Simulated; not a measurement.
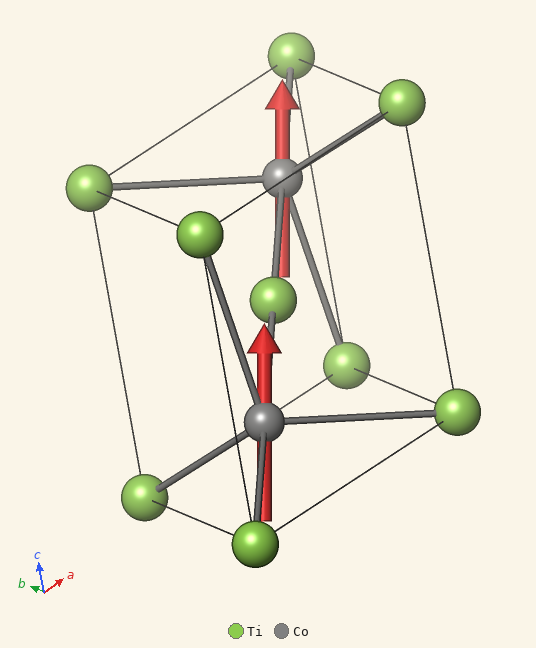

A ball-and-stick rendering, viewed slightly off an axis. The edges of the simulation cell are marked. Arrows are the site magnetic moments above 0.25 μB; longer means larger, and red and blue are up and down (without spin-orbit coupling the axis itself is arbitrary).

This is the state reached for TiCo. Computational set-up: DFT PBE, scalar-relativistic, plane waves, PAW, a cutoff energy of 420 eV, k-mesh 10×10×10, Gaussian smearing of 0.15 eV, collinear spins.

Question: Classify the order and state the moments.

Answer: Ferromagnetic (within this cell). Site moments: 2 Co +1.0 μB. The net spin moment of the whole cell is 1.7 μB.

Origin of the cell: a structure listed in the Materials Project. Earlier steps of the study may have refined or changed the cell and positions. A calculation with the program used it as input.

Cost: the PBE single point behind this (4 atoms in its input) took 17 s of wall time on one thread of Arm Neoverse V2, with a peak memory of 0.5 GiB. The host was shared, so the time is rough. The program was a development build.
